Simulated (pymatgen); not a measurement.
# Reading strain from powder lines: Ba₅Pb₃

Ba₅Pb₃ (space group I4/mcm, No. 140); a = 9.152 Å and c = 17.461 Å (computed by DFT). Kinematic patterns for Co Kα radiation (1.7903 Å), computed for this cell and for copies with all axes scaled by −1.0 % and +2.0 %.

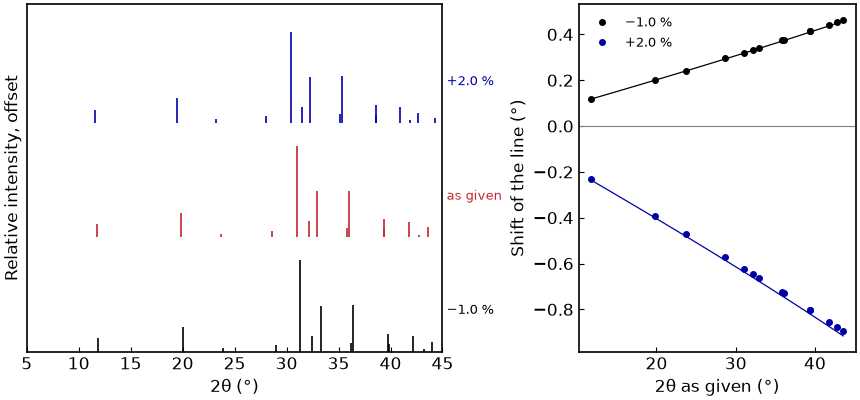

When every axis grows by 2.0 %, (002) at 11.77° moves by −0.23° and (314) at 43.57° by −0.90°. Differentiating Bragg's law gives Δ(2θ) = −2 tan θ · Δd/d (the curves on the right), so the same strain shifts lines at high angles most. That's why lattice constants are best taken from them. The run says nothing on whether this crystal structure is the stable one.

Wall times of the underlying runs (pymatgen, X-ray powder pattern, Ba5Pb3): 2 runs, 2.1 s each, on 1 thread of Arm Neoverse N1, shared host.
